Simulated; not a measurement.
# Angle-resolved view of bilayer T-PtS2, part 4 of 4

Wanted: the bands by layer, the work function or ionisation potential, and valence spectra of bilayer T-PtS2. Spin–orbit coupling is left out of the bands unless a step names it.

DFT, PBEsol, plane-wave PAW, default files, scalar-relativistic.

So far, gap on the k-mesh (eV): step 2 (relaxation) 0.958; step 3 (bands by layer) 0.653; step 4 (field of 0.05 V/Å) 0.652; step 5 (field of 0.1 V/Å) 0.652; step 6 (field of 0.2 V/Å) 0.652.

### 7. Field of 0.3 V/Å (continued)

Electronic bands along the path, in eV, zero at the valence-band maximum; v1 is the highest filled band, c1 the lowest empty one:

| point | v4 | v3 | v2 | v1 | c1 | c2 | c3 | c4 |
| --- | --- | --- | --- | --- | --- | --- | --- | --- |
| K | -2.13 | -2.12 | -1.68 | -1.63 | 0.73 | 0.79 | 1.99 | 2.01 |
| Γ | -1.73 | -1.29 | -1.29 | -0.19 | 1.76 | 1.76 | 2.55 | 2.55 |
| M | -2.98 | -2.85 | -2.67 | -1.66 | 1.44 | 1.48 | 2.11 | 2.48 |
| K | -2.13 | -2.12 | -1.68 | -1.63 | 0.73 | 0.79 | 1.99 | 2.01 |

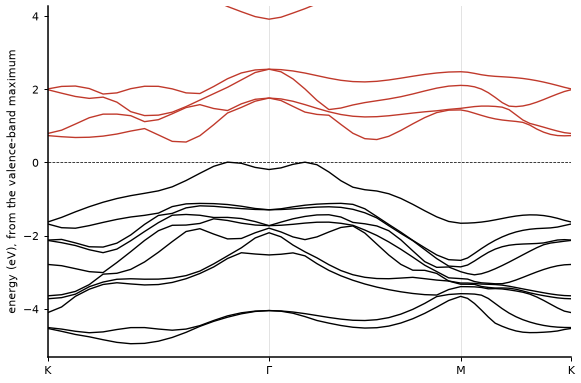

Electronic bands along the path; lines of filled and empty bands in two colours.

Side by side:

| quantity | this run | base run | difference |
| --- | --- | --- | --- |
| gap on the path (eV) | 0.5493 | 0.538 | 0.0113 |
| gap on the k-mesh (eV) | 0.65117 | 0.65250 | -0.00133 |

For the gap on the k-mesh, step 4 gave 0.652 eV; this run, with field along the normal (V/Å) 0.3, gives 0.651 eV.

### 8. Field of 0.4 V/Å

A field of 0.4 V/Å is put across the sheets, as a gate would, with the atoms held; the dipole correction keeps the images out.

input.yaml

```yaml
crystal:
  lattice:
    - [3.5432000002, 0.0, 0.0]
    - [-1.7716000001, 3.0685012108, 0.0]
    - [0.0, 0.0, 22.3264152]
  atoms:
    - { symbol: S, position: [0.3333333333, 0.6666666667, 0.6536181577] }
    - { symbol: Pt, position: [0.0, 0.0, 0.5988267342] }
    - { symbol: S, position: [0.6666666667, 0.3333333333, 0.5456447219] }
    - { symbol: S, position: [0.3333333333, 0.6666666667, 0.4543552781] }
    - { symbol: Pt, position: [0.0, 0.0, 0.4011732658] }
    - { symbol: S, position: [0.6666666667, 0.3333333333, 0.3463818423] }
kpoints:
  mp_grid: { grid: [12, 12, 1] }
  band_path:
    path:
      - [0.3333333333333, 0.3333333333333, 0.0]
      - [0.0, 0.0, 0.0]
      - [0.5, 0.0, 0.0]
      - [0.3333333333333, 0.3333333333333, 0.0]
    npoints: 16
scf:
  occupations: { method: fermi_dirac, width: 0.02 }
  n_extra_bands: 8
hamiltonian:
  xc: pbesol
  pseudopotentials: { kind: paw }
output:
  forces: true
  write_potential: true
  volumetric_format: []
  fatbands: true
efield:
  axis: 3
  dipole_correction: true
  amplitude: 0.4
```

On the command line:

```bash
dft run input.yaml --threads 4 --pin off --max-ram 11264MiB --backend cpu --events-out ev --progress --plain --runs-dir out
```

Numbers of over 12 decimals in the logs are rounded to 6 here.

Output:

```text
[...]
Crystal: 6 atoms, lattice volume = 242.740 Å³
Basis set: ecut = 420 eV, 4689 PW (Γ), exchange–correlation on 48×48×300 points (8 copies of the dense FFT grid, shifted against one another)
Bands: 38, of which v1, the nominal top of the filled ones, is band 30 counted from 1 (29 counted from 0)
Symmetry: 6 space group operations
k-points: 19 of 144 (time reversal used)
[...]
SCF iter   1: F=—  HF=-28312.297228 eV  |F-HF|=—  |Δ(HF+E_count)|=         —  Δρ=6.93e-2  dr2=1.31e1  ethr=3.10e-3  p=0.226 e·Å  D=1.69e-1 V/Å  ΔV_dip=-3.76 eV  dr2_dipole=7.79e-3  V_vac-E_F(+/−)=6.64/2.62 eV  ⟨swp⟩=10.8  Hψ=3950  notcnv=0
[...]
SCF iter  11: F=-28309.699654 eV  HF=-28309.699654 eV  |F-HF|=4.97e-9  |Δ(HF+E_count)|=   3.05e-7  Δρ=3.07e-6  dr2=5.10e-8  ethr=1.67e-10  p=0.208 e·Å  D=1.55e-1 V/Å  ΔV_dip=-3.45 eV  dr2_dipole=4.53e-9  V_vac-E_F(+/−)=7.08/2.76 eV  ⟨swp⟩=22.4  Hψ=6869  notcnv=0
SCF 1 converged in 11 iterations: F = -28309.699654 eV  dr2 = 5.10e-8
[...]
SCF converged after 11 iterations
Free energy (F): -28309.699654 eV
[...]
Internal energy: -28309.699654 eV  (E = F + TS)
E sigma→0 (E₀):  -28309.699654 eV
Fermi energy:    2.389497 eV
Dipole field:    D = 0.154632 V/Å  (p = 0.207433 e·Å, saw-weighted, corrected)
Work function:   not extracted (applied field tilts the vacuum); planar V_es + V_field profile in the machine report
[...]
--- Forces (eV/Å), atoms counted from 1 ---
  atom   1  S     -0.00000000    -0.00000000     0.06683018
  atom   2  Pt     0.00000000     0.00000000     0.12589535
  atom   3  S      0.00000000     0.00000000     0.08527870
  atom   4  S     -0.00000000    -0.00000000    -0.05164955
  atom   5  Pt    -0.00000000    -0.00000000    -0.15155725
  atom   6  S      0.00000000     0.00000000    -0.07480997
  max |Σ_I F_I| component: 1.25e-5 eV/Å
--- Band table (eV; the first three rows and the last of 19) ---
  k-point 0: bands = [... 26 lower, 0.3444, 0.7820, 0.7820, 1.8799, 3.8317, 3.8317, 4.6223, 4.6223, ... 4 higher]
  k-point 1: bands = [... 26 lower, 0.5745, 0.8244, 0.8977, 2.0724, 3.4931, 3.6848, 4.1807, 4.5382, ... 4 higher]
  k-point 2: bands = [... 26 lower, 0.6267, 0.8626, 0.9601, 1.7328, 3.2901, 3.4298, 3.5163, 4.3565, ... 4 higher]
  k-point 18: bands = [... 26 lower, -0.0600, -0.0481, 0.3854, 0.4571, 2.7973, 2.8742, 4.0585, 4.0869, ... 4 higher]
```

It took 20 s on 4 threads of Arm Neoverse V1, shared host; peak memory 0.62 GiB.

This step gave:

```yaml
free_energy: -28309.6997 eV
fermi_energy: 2.389 eV
gap_on_the_k_mesh: 0.6501 eV
gap_on_the_path: 0.5478 eV
least_direct_gap_on_the_path: 1.026 eV
dipole_of_the_cell_along_the_normal: 0.208 e*A
```

Electronic bands along the path, in eV, zero at the valence-band maximum; v1 is the highest filled band, c1 the lowest empty one:

| point | v4 | v3 | v2 | v1 | c1 | c2 | c3 | c4 |
| --- | --- | --- | --- | --- | --- | --- | --- | --- |
| K | -2.13 | -2.12 | -1.69 | -1.61 | 0.72 | 0.80 | 1.99 | 2.02 |
| Γ | -1.73 | -1.29 | -1.29 | -0.19 | 1.76 | 1.76 | 2.55 | 2.55 |
| M | -2.98 | -2.86 | -2.67 | -1.66 | 1.44 | 1.48 | 2.11 | 2.48 |
| K | -2.13 | -2.12 | -1.69 | -1.61 | 0.72 | 0.80 | 1.99 | 2.02 |

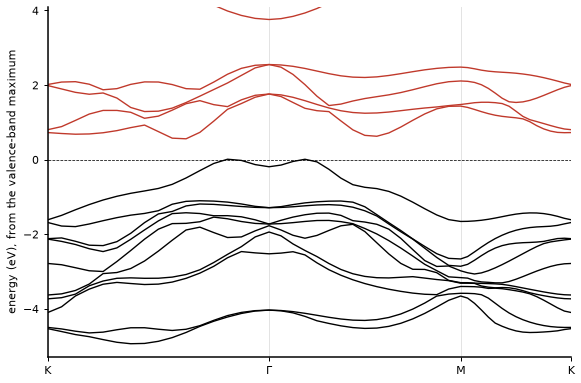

Electronic bands along the path; lines of filled and empty bands in two colours.

The two runs compared:

| quantity | this run | base run | difference |
| --- | --- | --- | --- |
| gap on the path (eV) | 0.5478 | 0.538 | 0.00980 |
| gap on the k-mesh (eV) | 0.65015 | 0.65250 | -0.00235 |

The path shows an indirect gap of 0.55 eV (valence top between K and Γ, conduction bottom between K and Γ). The least direct gap is 1.03 eV.

### 9. Summary of results

```
ionisation potential          : 5.35 eV
electron affinity (Kohn–Sham) : 4.81 eV
```

What this shows: The valence top of bilayer T-PtS2 lies 5.35 eV below the vacuum and the lowest empty level 4.81 eV. The gap on the path is indirect, between two points on the line from K to Γ. At 21.2 eV the valence spectrum has its highest listed peaks within 10.8 eV at 1.7 eV (S 3p), 3.2 eV (Pt 5d), 4.6 eV (Pt 5d) and 6.4 eV (Pt 5d). At 1486.7 eV the valence spectrum has its highest listed peaks within 13 eV at 3.3 eV (Pt 5d), 4.6 eV (Pt 5d) and 6.4 eV (Pt 5d). The shell named is the one with most of the intensity, cross sections included, not always the one with most states there. With a field of 0.4 V/Å along the normal, the gap on the path stays within 0.02 eV. The in-plane lattice is the parent's, not this functional's own, and band edges are sensitive to such strain. Where the k-mesh misses a band edge that the path finds, ionisation potential and affinity are moved to the path's edges (step: bands). Spin–orbit coupling is left out, which matters for the heavy atoms here. The affinity uses the Kohn–Sham gap, which is too small, so the true affinity is lower and the true ionisation potential usually higher.

[Logs are printed without paths, hosts, clocks, repeated set-up lines and the standing remarks that a program may print on its own settings, such as how far it seeks lower states.]

[Hosts, paths, dates, database ids (printed as entryN), source tags and the programs' standing remarks are cut or masked in the printed files.]

[Maps of the electrostatic potential energy from the program leave out the sawtooth potential of an applied field or a dipole correction, so their vacuum need not be flat; work functions include it.]
